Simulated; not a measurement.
# SbAsP2 (model structure) sheet: optical absorption

Aim: how much light one layer of SbAsP2 (model structure) absorbs, and at which energies. The structure is a model built here, which may or may not match a known phase.

Calculated with an electronic-structure code; DFT, PBE, plane-wave PAW, default files, scalar-relativistic, independent-particle optical response without local fields.

**1. Set-up**

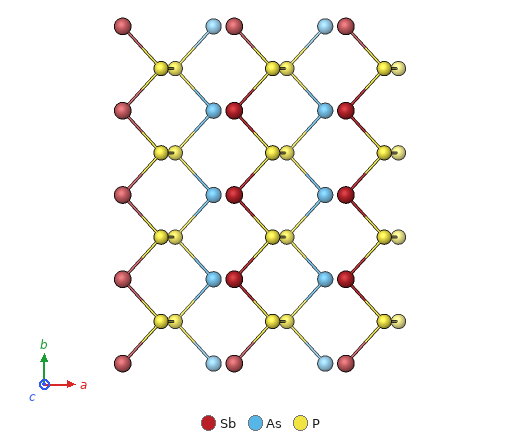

The starting structure, seen from above (antimony red, arsenic blue, phosphorus yellow). 2×3×1 cells are drawn. Some periodic images of atoms are drawn too.

The cell holds 4 atoms: 1 Sb, 1 As and 2 P. Cell: a = 4.837 Å, b = 3.653 Å, c = 28.762 Å, α = 90.0°, β = 90.0°, γ = 90.0°. The As of the upper face replaced by Sb in a single layer of AsP. Vacuum lies along c. The height across the vacuum is the one that the program set for its solve, not the one typed.

**2. Relaxation**

Spectra hang on bond lengths, so the cell is first brought to its minimum.

This step: DFT, PBE, plane-wave PAW, default files, scalar-relativistic, relaxation.

The input, input.yaml:

```yaml
crystal:
  lattice:
    - [4.8365985, 0.0, 0.0]
    - [0.0, 3.65323513, 0.0]
    - [0.0, 0.0, 18.38614449]
  atoms:
    - { symbol: Sb, position: [0.65624906, 0.5, 0.56747386] }
    - { symbol: As, position: [0.47109354, 0.5, 0.43252614] }
    - { symbol: P, position: [0.0, 0.0, 0.5604753] }
    - { symbol: P, position: [0.12734261, 0.0, 0.4395247] }
  periodic: [true, true, false]
kpoints:
  mp_grid: { grid: [6, 7, 1] }
scf:
  occupations: { method: fermi_dirac, width: 0.05 }
hamiltonian:
  xc: pbe
  pseudopotentials: { kind: paw }
output:
  forces: true
  stress: true
relax:
  f_tol: 0.02
  max_steps: 50
  cell: {}
```

On the command line:

```console
dft run input.yaml --threads 4 --pin off --max-ram 8192MiB --backend cpu --events-out ev --progress --plain --runs-dir out
```

Numbers of over 12 decimals in the logs are rounded to 6 here.

Output:

```text
Warning: crystal.periodic: the lattice vector that does not repeat stood 0.000° off the slab's normal, 18.386 Å along it as the deck builds it. The run solves the slab on a vector along the normal, 28.762 Å long, with every atom where it was (on the deck's vector they left 15.90 Å outside them, and the widest stretch free of ions among them is 2.22 Å). A fractional position that the run reports is one of the run's ce [...]
crystal.periodic: the lattice vector that does not repeat stood 0.000° off the slab's normal, 18.386 Å along it as the deck builds it. The run solves the slab on a vector along the normal, 28.762 Å long, with every atom where it was (on the deck's vector they left 15.90 Å outside them, and the widest stretch free of ions among them is 2.22 Å). A fractional position that the run reports is one of the run's cell, which [...]
Engine: dft, x86_64-unknown-linux-gnu
Pseudopotentials: kind: paw
Pseudopotential: Sb, paw, valence charge 15, recommended cutoff 420 eV (normal), Sb.paw
Pseudopotential: As, paw, valence charge 15, recommended cutoff 420 eV (normal), As.paw
Pseudopotential: P, paw, valence charge 5, recommended cutoff 420 eV (normal), P.paw
Functional definition: PBE
  parameter kappa = 0.804
  parameter beta = 0.066725
  exchange = pbe_x(kappa = kappa, mu = beta*pi^2/3)
  correlation = pbe_c(beta = beta)
Crystal: 4 atoms, lattice volume = 508.208 Å³
Basis set: ecut = 420 eV, 9865 PW (Γ), exchange–correlation on 72×50×400 points (8 copies of the dense FFT grid, shifted against one another)
Bands: 24, of which v1, the nominal top of the filled ones, is band 20 counted from 1 (19 counted from 0)
Symmetry: 2 space group operations
Space group: Pm (ITA 6), of the structure as read, at distance tolerance 8.0e-5 Å
k-points: 16 of 42 (time reversal used)
Non-local potential: Sb, projectors of the file, l = 0: 2, l = 1: 2, l = 2: 2, l = 3: 2
Non-local potential: As, projectors of the file, l = 0: 2, l = 1: 2, l = 2: 3, l = 3: 1
Non-local potential: P, projectors of the file, l = 0: 2, l = 1: 2, l = 2: 2
PAW form: soft (Blöchl's): semilocal exchange-correlation on the pseudo side does not see the compensation charge
PAW one-centre angular grid: Sb, 590 points (default); XC on 64 Gauss nodes
PAW one-centre angular grid: As, 590 points (default); XC on 64 Gauss nodes
PAW one-centre angular grid: P, 110 points (default); XC on 64 Gauss nodes
Initial density: superposition of atomic densities (neutral atoms: chi_scale 0, normalization atom), corrected by the library's trained network
Initial wavefunctions: pseudopotential atomic-orbital guess
Functional: x = pbe(κ = 0.804, μ = 0.219515), c = pbe(β = 0.066725)
SCF iter   1: F=—  HF=-12851.434299 eV  |F-HF|=—  |Δ(HF+E_count)|=         —  Δρ=1.11e-3  dr2=3.07e-2  ethr=1.77e-3  ⟨swp⟩=11.9  Hψ=2618  notcnv=0
preconditioner: auto → Resta (q_TF=auto, 1.786 Å⁻¹)  ε∞=1.9  [insulator: Δε(μ)=0.992 eV  Ē_g=7.965 eV  σ=0.050 eV  W_gap=1.00  n_scr=48 (ndim 8)  ℏωp=7.4 eV  f_vac=0.766  D(μ)=0.00/eV (n_scr^D=0)  ε∞_Penn≈1.9  vacuum switching on, ρ_ref=4.6e-3 e/Å³]
SCF iter   2: F=—  HF=-12851.438185 eV  |F-HF|=—  |Δ(HF+E_count)|=   3.89e-3  Δρ=9.84e-4  dr2=6.05e-2  ethr=7.67e-5  ⟨swp⟩=4.4  Hψ=975  notcnv=0
SCF iter   3: F=—  HF=-12851.432144 eV  |F-HF|=—  |Δ(HF+E_count)|=   6.04e-3  Δρ=3.26e-4  dr2=2.21e-3  ethr=7.67e-5  ⟨swp⟩=2.6  Hψ=517  notcnv=0
SCF iter   4: F=—  HF=-12851.432312 eV  |F-HF|=—  |Δ(HF+E_count)|=   1.69e-4  Δρ=1.59e-4  dr2=1.12e-4  ethr=5.51e-6  ⟨swp⟩=3.4  Hψ=652  notcnv=0
SCF iter   5: F=—  HF=-12851.432450 eV  |F-HF|=—  |Δ(HF+E_count)|=   1.38e-4  Δρ=5.05e-5  dr2=8.85e-6  ethr=2.80e-7  ⟨swp⟩=3.4  Hψ=784  notcnv=0
SCF iter   6: F=—  HF=-12851.432379 eV  |F-HF|=—  |Δ(HF+E_count)|=   7.11e-5  Δρ=1.32e-5  dr2=1.44e-6  ethr=2.21e-8  ⟨swp⟩=2.6  Hψ=679  notcnv=0
SCF iter   7: F=—  HF=-12851.432379 eV  |F-HF|=—  |Δ(HF+E_count)|=   2.57e-7  Δρ=4.85e-6  dr2=1.61e-7  ethr=3.61e-9  ⟨swp⟩=3.4  Hψ=714  notcnv=0
SCF iter   8: F=-12851.432380 eV  HF=-12851.432380 eV  |F-HF|=7.93e-8  |Δ(HF+E_count)|=   1.90e-7  Δρ=1.72e-6  dr2=1.80e-8  ethr=2.50e-10  ⟨swp⟩=6.6  Hψ=1685  notcnv=0
SCF 1 converged in 8 iterations: F = -12851.432380 eV  dr2 = 1.80e-8
  greatest PAW one-centre occupation: 0.999 electrons in one spin orbital (limit 2), on the As atom at site 1 (counted from 0), in its partial waves of l = 2
relax step   1: F+E_penalty+E_count = -12851.43237976 eV  Δ(F+E_penalty+E_count) = +0.000e0 eV  max|allowed force component| = 1.306e0 eV/Å  Δτ_max = 0.0000 Å  P = +0.535 N/m  Ω = 508.208 Å³  fix = [c, alpha, beta]  reactions: c +0.000 N/m; beta +0.000 N/m/rad  (8 SCF iters, dr2 threshold 1.00e-7 eV, accepted)
Crystal: 4 atoms, lattice volume = 505.804 Å³
Basis set: ecut = 420 eV, 9801 PW (Γ), exchange–correlation on 72×50×400 points (8 copies of the dense FFT grid, shifted against one another)
Initial density: handed on by an earlier stage of this run
Initial wavefunctions: those handed on with the density
iter 1 solved again at ethr=2.00e-4 eV; its pass at ethr=3.10e-3 eV (dr2=8.00e-2 eV) is discarded
SCF iter   1: F=—  HF=-12851.545927 eV  |F-HF|=—  |Δ(HF+E_count)|=         —  Δρ=3.13e-3  dr2=8.37e-2  ethr=2.00e-4  ⟨swp⟩=2.2  Hψ=2934  notcnv=0
preconditioner: auto → Resta (q_TF=auto, 1.787 Å⁻¹)  ε∞=1.9  [insulator: Δε(μ)=0.787 eV  Ē_g=7.844 eV  σ=0.050 eV  W_gap=1.00  n_scr=48 (ndim 8)  ℏωp=7.4 eV  f_vac=0.760  D(μ)=0.00/eV (n_scr^D=0)  ε∞_Penn≈1.9  vacuum switching on, ρ_ref=4.5e-3 e/Å³]
SCF iter   2: F=—  HF=-12851.538798 eV  |F-HF|=—  |Δ(HF+E_count)|=   7.13e-3  Δρ=1.69e-3  dr2=8.27e-2  ethr=2.00e-4  ⟨swp⟩=4.8  Hψ=716  notcnv=0  defer=1
SCF iter   3: F=—  HF=-12851.534425 eV  |F-HF|=—  |Δ(HF+E_count)|=   4.37e-3  Δρ=1.29e-3  dr2=3.68e-2  ethr=2.00e-4  ⟨swp⟩=3.9  Hψ=624  notcnv=0
SCF iter   4: F=—  HF=-12851.531456 eV  |F-HF|=—  |Δ(HF+E_count)|=   2.97e-3  Δρ=6.80e-4  dr2=4.21e-3  ethr=9.21e-5  ⟨swp⟩=2.3  Hψ=570  notcnv=0  defer=1
SCF iter   5: F=—  HF=-12851.531331 eV  |F-HF|=—  |Δ(HF+E_count)|=   1.26e-4  Δρ=2.14e-4  dr2=3.50e-4  ethr=1.05e-5  ⟨swp⟩=2.2  Hψ=509  notcnv=0
SCF iter   6: F=—  HF=-12851.531296 eV  |F-HF|=—  |Δ(HF+E_count)|=   3.45e-5  Δρ=3.83e-5  dr2=9.66e-6  ethr=8.74e-7  ⟨swp⟩=2.3  Hψ=582  notcnv=0
SCF iter   7: F=—  HF=-12851.531298 eV  |F-HF|=—  |Δ(HF+E_count)|=   2.05e-6  Δρ=9.20e-6  dr2=9.45e-7  ethr=2.41e-8  ⟨swp⟩=3.4  Hψ=774  notcnv=0
SCF iter   8: F=-12851.531298 eV  HF=-12851.531298 eV  |F-HF|=5.14e-8  |Δ(HF+E_count)|=   8.67e-8  Δρ=2.93e-6  dr2=8.63e-8  ethr=1.00e-9  ⟨swp⟩=7.0  Hψ=1709  notcnv=0
SCF 2 converged in 8 iterations: F = -12851.531298 eV  dr2 = 8.63e-8
[...]
[... from here on, the SCF cycles and remarks between the steps are left out ...]
relax step   4: F+E_penalty+E_count = -12851.59605146 eV  Δ(F+E_penalty+E_count) = -1.095e-2 eV  max|allowed force component| = 5.776e-2 eV/Å  Δτ_max = 0.0416 Å  P = -0.153 N/m  Ω = 502.941 Å³  energy of the carried Pulay correction = +1.626e-4 eV  fix = [c, alpha, beta]  reactions: c +0.000 N/m; beta -0.000 N/m/rad  (6 SCF iters, dr2 threshold 4.00e-7 eV, accepted)
relax step   5: F+E_penalty+E_count = -12851.59829678 eV  Δ(F+E_penalty+E_count) = -2.245e-3 eV  max|allowed force component| = 4.816e-2 eV/Å  Δτ_max = 0.0114 Å  P = -0.090 N/m  Ω = 500.835 Å³  energy of the carried Pulay correction = +2.281e-4 eV  fix = [c, alpha, beta]  reactions: c +0.000 N/m; beta -0.000 N/m/rad  (6 SCF iters, dr2 threshold 2.09e-7 eV, accepted)
relax step   6: F+E_penalty+E_count = -12851.60229084 eV  Δ(F+E_penalty+E_count) = -3.994e-3 eV  max|allowed force component| = 5.566e-2 eV/Å  Δτ_max = 0.0325 Å  P = +0.048 N/m  Ω = 494.854 Å³  energy of the carried Pulay correction = +4.156e-4 eV  fix = [c, alpha, beta]  reactions: c +0.000 N/m; beta -0.000 N/m/rad  (7 SCF iters, dr2 threshold 1.45e-7 eV, accepted)
relax step   7: F+E_penalty+E_count = -12851.60313152 eV  Δ(F+E_penalty+E_count) = -8.407e-4 eV  max|allowed force component| = 4.519e-2 eV/Å  Δτ_max = 0.0103 Å  P = +0.071 N/m  Ω = 492.516 Å³  energy of the carried Pulay correction = +4.895e-4 eV  fix = [c, alpha, beta]  reactions: c -0.000 N/m; beta +0.000 N/m/rad  (6 SCF iters, dr2 threshold 1.94e-7 eV, accepted)
relax step   8: F+E_penalty+E_count = -12851.60385805 eV  Δ(F+E_penalty+E_count) = -7.265e-4 eV  max|allowed force component| = 3.569e-2 eV/Å  Δτ_max = 0.0084 Å  P = +0.074 N/m  Ω = 489.961 Å³  energy of the carried Pulay correction = +5.706e-4 eV  fix = [c, alpha, beta]  reactions: c +0.000 N/m; beta +0.000 N/m/rad  (7 SCF iters, dr2 threshold 1.28e-7 eV, accepted)
relax step   9: F+E_penalty+E_count = -12851.60419111 eV  Δ(F+E_penalty+E_count) = -3.331e-4 eV  max|allowed force component| = 2.449e-2 eV/Å  Δτ_max = 0.0056 Å  P = +0.045 N/m  Ω = 488.733 Å³  energy of the carried Pulay correction = +6.098e-4 eV  fix = [c, alpha, beta]  reactions: c -0.000 N/m; beta +0.000 N/m/rad  (7 SCF iters, dr2 threshold 7.96e-8 eV, accepted)
relax step  10: F+E_penalty+E_count = -12851.60423998 eV  Δ(F+E_penalty+E_count) = -4.887e-5 eV  max|allowed force component| = 1.562e-2 eV/Å  Δτ_max = 0.0050 Å  P = +0.016 N/m  Ω = 488.869 Å³  energy of the carried Pulay correction = +6.055e-4 eV  fix = [c, alpha, beta]  reactions: c +0.000 N/m; beta +0.000 N/m/rad  (6 SCF iters, dr2 threshold 3.75e-8 eV, accepted)
Basis set: ecut = 420 eV, 9555 PW (Γ), exchange–correlation on 64×50×400 points (8 copies of the dense FFT grid, shifted against one another)
Initial wavefunctions: pseudopotential atomic-orbital guess (no wavefunctions were taken with the density)
iter 1 solved again at ethr=1.10e-6 eV; its pass at ethr=3.10e-3 eV (dr2=4.42e-4 eV) is discarded
SCF iter   1: F=—  HF=-12851.603834 eV  |F-HF|=—  |Δ(HF+E_count)|=         —  Δρ=1.56e-5  dr2=1.91e-7  ethr=1.10e-6  ⟨swp⟩=5.2  Hψ=4041  notcnv=0
eigensolver tolerance schedule: the retry pair's looser diagonalisation over-reported the residual by 2307.85 of it (diagonalisation noise at 4.64 of the residual, at the tolerance the schedule requests for it); recorded, not acted on — ethr = c·dr2/N_el stays at c = 1.0e-1
preconditioner: auto → Resta (q_TF=auto, 1.798 Å⁻¹)  ε∞=1.9  [insulator: Δε(μ)=0.702 eV  Ē_g=7.984 eV  σ=0.050 eV  W_gap=1.00  n_scr=48 (ndim 8)  ℏωp=7.5 eV  f_vac=0.762  D(μ)=0.00/eV (n_scr^D=0)  ε∞_Penn≈1.9  vacuum switching on, ρ_ref=4.6e-3 e/Å³]
SCF iter   2: F=—  HF=-12851.603762 eV  |F-HF|=—  |Δ(HF+E_count)|=   7.21e-5  Δρ=8.05e-6  dr2=5.95e-8  ethr=4.79e-10  ⟨swp⟩=4.6  Hψ=1211  notcnv=0
SCF iter   3: F=—  HF=-12851.603765 eV  |F-HF|=—  |Δ(HF+E_count)|=   3.20e-6  Δρ=2.23e-6  dr2=5.41e-8  ethr=1.49e-10  ⟨swp⟩=2.9  Hψ=768  notcnv=0
SCF iter   4: F=—  HF=-12851.603765 eV  |F-HF|=—  |Δ(HF+E_count)|=   1.81e-7  Δρ=1.14e-6  dr2=3.26e-8  ethr=1.35e-10  ⟨swp⟩=2.7  Hψ=534  notcnv=0
SCF iter   5: F=—  HF=-12851.603765 eV  |F-HF|=—  |Δ(HF+E_count)|=   3.69e-8  Δρ=7.52e-7  dr2=1.14e-9  ethr=8.16e-11  ⟨swp⟩=2.8  Hψ=560  notcnv=0
SCF iter   6: F=—  HF=-12851.603765 eV  |F-HF|=—  |Δ(HF+E_count)|=   7.41e-8  Δρ=1.80e-7  dr2=1.19e-10  ethr=2.85e-12  ⟨swp⟩=3.1  Hψ=825  notcnv=0
SCF iter   7: F=-12851.603765 eV  HF=-12851.603765 eV  |F-HF|=2.84e-10  |Δ(HF+E_count)|=   8.61e-9  Δρ=4.80e-8  dr2=1.11e-11  ethr=1.00e-12  ⟨swp⟩=8.1  Hψ=2648  notcnv=0
SCF 11 converged in 7 iterations: F = -12851.603765 eV  dr2 = 1.11e-11
relax step  11: F+E_penalty+E_count = -12851.60376512 eV  Δ(F+E_penalty+E_count) = +4.749e-4 eV  max|allowed force component| = 1.567e-2 eV/Å  Δτ_max = 0.0000 Å  P = +0.014 N/m  Ω = 488.869 Å³  fix = [c, alpha, beta]  reactions: c +0.000 N/m; beta +0.000 N/m/rad  stress off target by 1.84e-2 N/m on what of the cell is left free  SCF on the basis re-selected at this cell (its energy is not comparable with the rows above)  (7 SCF iters)
basis re-selected at this cell: Δ(F+E_penalty+E_count) = +4.749e-4 eV, ΔP = -0.002 N/m vs the last step (what re-selecting the basis moved, of the pressure what is left beyond the Pulay correction that the steps carried, after the strain that the cell walked since its last selection, with what the two solves' SCF thresholds leave and, on support functions, any second-order correction that the steps lacked; it is no measure of the basis error at this ecutwfc). The dense FFT grid was sized anew with the basis: this SCF ran on 32×25×200 points, the steps before it on 36×25×200, so part of this shift can come from that change (see relax.cell in the input reference). [rest of the remark cut]
SCF converged after 7 iterations
Free energy (F): -12851.603765 eV
Harris-Foulkes:  -12851.603765 eV  (|F-HF|=2.84e-10)
Internal energy: -12851.603711 eV  (E = F + TS)
E sigma→0 (E₀):  -12851.603738 eV
Entropy (-TS):   -0.000054 eV (-0.013 meV/atom)
Fermi energy:    -4.188144 eV
--- Per-component energies (eV) ---
  E_band       = -941.699288
  E_kinetic    = 446.571708
  E_local      = -52035.410977  (includes V_loc(G=0)·N_el)
  E_nonlocal   = -240.404689
  E_hartree    = 25729.157806
  E_xc         = -338.508086
  E_vxc        = -293.987355  (∫ρ·V_xc dr)
  E_paw        = -7548.762478  (= ΣΔE_a)
  E_vpaw       = -276.783389  (= ΣTr[D̂ρ^β])
  E_aug_tail   = 0.000013  (compensation charges beyond the density's cutoff)
  E_ewald      = 21135.752991
  E_smearing   = -0.000054  (= −TS)
  E_closure    = 0.000000  (closes the sum)
  Σ components = -12851.603765   (vs F -12851.603765, Δ=0.00e0)
--- Forces (eV/Å), atoms counted from 1 ---
  atom   1  Sb    -0.00980705     0.00000000     0.01452592
  atom   2  As    -0.00452343     0.00000000    -0.01566963
  atom   3  P     -0.00003885     0.00000000    -0.00981993
  atom   4  P      0.01436930     0.00000000     0.01096364
  max |Σ_I F_I| component: 2.17e-8 eV/Å
--- 2D stress c σ (N/m, compression-positive) ---
        0.008858       0.000000      -0.000000
        0.000000       0.018435       0.000000
       -0.000000       0.000000       0.000000
  P = ½ c Tr σ = 0.0136 N/m
--- Relaxed structure (10 steps of the walk, 10 accepted, 1 SCFs on fresh bases) ---
  F+E_penalty+E_count = -12851.60376512 eV   max|allowed force component| = 1.567e-2 eV/Å   (the final SCF, on the basis selected at the relaxed cell)
  cell:  # Å, volume = 488.8690 Å³
    - [4.623088, 0.0, 0]
    - [0.0, 3.676514, 0.0]
    - [0, 0.0, 28.762337]
  atoms:
    - { symbol: Sb, position: [0.643714, 0.5, 0.366978] }
    - { symbol: As, position: [0.463727, 0.5, 0.276717] }
    - { symbol: P, position: [0.024516, 0.0, 0.354955] }
    - { symbol: P, position: [0.122728, 0.0, 0.279838] }
```

It took 50 s on 4 threads of Intel Xeon Platinum 8488C (Sapphire Rapids), shared host; peak memory 0.87 GiB; 3.1 min of CPU time.

With the open boundary the program solves in a cell lengthened to 28.8 Å along the normal; volumes below are of that cell.

The steps of the relaxation:

| step | energy less that of the first step (eV) | largest force component (eV/Å) | volume (Å³) |
| --- | --- | --- | --- |
| 1 | 0.0000 | 1.3062 | 508.21 |
| 2 | -0.0989 | 0.6105 | 505.80 |
| 3 | -0.1527 | 0.2802 | 506.38 |
| 4 | -0.1637 | 0.0578 | 502.94 |
| 5 | -0.1659 | 0.0482 | 500.83 |
| 6 | -0.1699 | 0.0557 | 494.85 |
| 7 | -0.1708 | 0.0452 | 492.52 |
| 8 | -0.1715 | 0.0357 | 489.96 |
| 9 | -0.1718 | 0.0245 | 488.73 |
| 10 | -0.1719 | 0.0156 | 488.87 |
| 11* | -0.1714 | 0.0157 | 488.87 |

Relaxation steps marked * repeat the geometry before them on a plane-wave basis chosen anew for their cell, so energy and pressure can jump there.

Forces are held to the 2 operations that the run works with; a distortion that breaks them can't arise in this run.

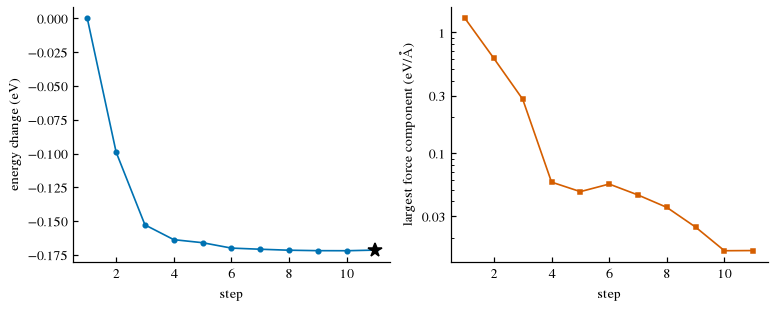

Energy and largest force along the relaxation. Stars mark steps on a basis chosen anew.

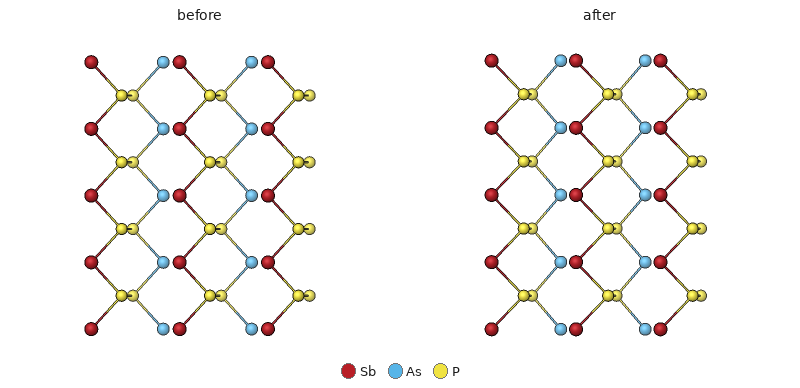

Before and after, at one scale.

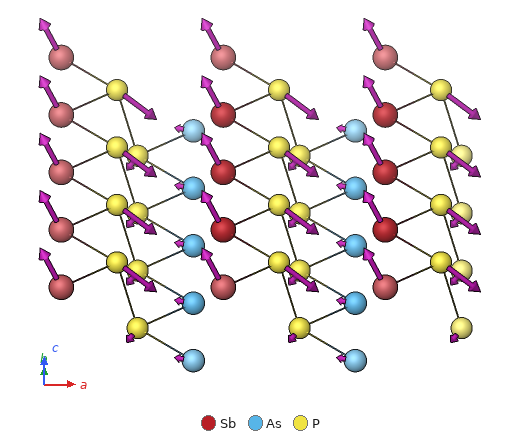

Displacements in the relaxation, exaggerated, measured against the changing cell; the longest in the cell stands for 0.15 Å. 2×3×1 cells are drawn. Some periodic images of atoms are drawn too.

| cell as run | before | after | change |
| --- | --- | --- | --- |
| a (Å) | 4.837 | 4.623 | -4.4 % |
| b (Å) | 3.653 | 3.677 | +0.6 % |

The atoms that moved most (Å, along periodic axes as changes of fractional coordinates times the final cell, across vacuum about the mean position):

| atom | dx | dy | dz | length |
| --- | --- | --- | --- | --- |
| P3 | 0.113 | 0.000 | -0.096 | 0.148 |
| Sb1 | -0.058 | 0.000 | 0.121 | 0.135 |
| P4 | -0.021 | 0.000 | -0.032 | 0.039 |
| As2 | -0.034 | 0.000 | 0.007 | 0.035 |

Final coordinates:

```cif
data_structure
_symmetry_space_group_name_H-M 'P 1'
_symmetry_Int_Tables_number 1
_cell_length_a 4.6231
_cell_length_b 3.6765
_cell_length_c 28.7623
_cell_angle_alpha 90.000
_cell_angle_beta 90.000
_cell_angle_gamma 90.000
_cell_volume 488.87
loop_
_atom_site_label
_atom_site_type_symbol
_atom_site_fract_x
_atom_site_fract_y
_atom_site_fract_z
_atom_site_occupancy
Sb1 Sb 0.64371 0.50000 0.36698 1
As2 As 0.46373 0.50000 0.27672 1
P3 P 0.02452 0.00000 0.35496 1
P4 P 0.12273 0.00000 0.27984 1
```

The relaxation ends with a largest force component of 0.016 eV/Å.

(Continued in part 2 of 2.)

[Logs are printed without paths, hosts, clocks, repeated set-up lines and the standing remarks that a program may print on its own settings, such as how far it seeks lower states.]

[Hosts, paths, dates, database ids (printed as entryN), source tags and the programs' standing remarks are cut or masked in the printed files.]
